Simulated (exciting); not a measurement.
The Ti L₂,₃ edge of atom 1 in Li2TiO3, space group Immm, with 6 O at 1.99 Å (octahedral, site symmetry mmm), was computed at 4 levels: exchange and screened direct term (singlet BSE), exchange term alone (RPA), independent particles and screened direct term alone. Common settings: exciting, all-electron LAPW+lo, LDA, spinor conduction states, 2×2×2 shifted k points, 16 conduction spinor bands, |G+q| up to 4.5 bohr⁻¹ (4.9 in the exchange term), full RPA screening with nempty = 48, Lorentzian half width 0.25 eV.

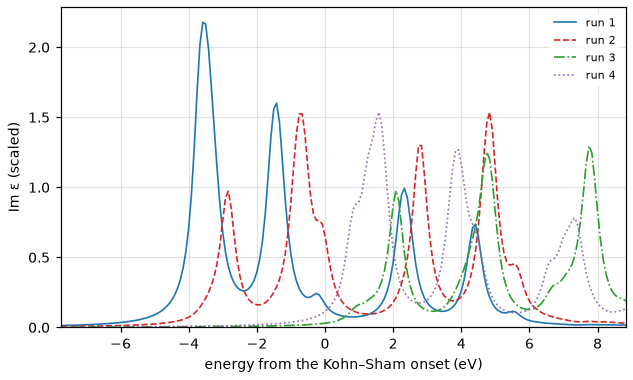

Energy from the Kohn–Sham onset, core level to the lowest empty state found on the meshes used; all runs on one relative scale.

Question: Which run is which, and why?

Run 1: screened direct term alone; highest local maximum in the window at -3.6 eV. Run 2: exchange and screened direct term (singlet BSE); highest local maximum in the window at 4.8 eV. Run 3: exchange term alone (RPA); highest local maximum in the window at 7.7 eV. Run 4: independent particles; highest local maximum in the window at 1.6 eV. The attractive direct term pulls weight down: the curves pass 0.23 at -4.3, -3.4, 1.5 and 0.4 eV in the order of the runs. Exchange is repulsive: the centre of weight of the curve lies at 1.4 eV with it and at -0.9 eV without it. In the runs without the direct term the fine structure is partly noise of the 8-point mesh. Exchange alone moves the bare spectrum by 83 % r.m.s., towards higher energy.

Measured cost of this study's runs, whether or not they are used above (exciting, LDA, LAPW, spin-orbit, Li2TiO3, 6 atoms), on shared hosts:

| run | k-mesh | empty bands | hardware | runs | wall time |
| --- | --- | --- | --- | --- | --- |
| SCF | 2×4×4 | – | 8 MPI ranks of Arm Neoverse V1 | 2 | 94 s each |
| core-level BSE | 2×2×2 | 16 | 8 MPI ranks of Arm Neoverse V1 | 1 | 20 min |
| independent-particle core spectrum, from stored matrix elements | 2×2×2 | 16 | 8 threads of Arm Neoverse V1 | 1 | 1.5 s |
| core-level BSE without the direct term, from stored matrix elements | 2×2×2 | 16 | 8 threads of Arm Neoverse V1 | 1 | 1.5 s |
| core-level BSE without exchange, from stored matrix elements | 2×2×2 | 16 | 8 threads of Arm Neoverse V1 | 1 | 1.5 s |

Each time is that of one step. Some steps read the files of earlier runs, which need not all be listed here.

[Hosts, paths, dates, database ids (printed as entryN), source tags and the programs' standing remarks are cut or masked in the printed files.]
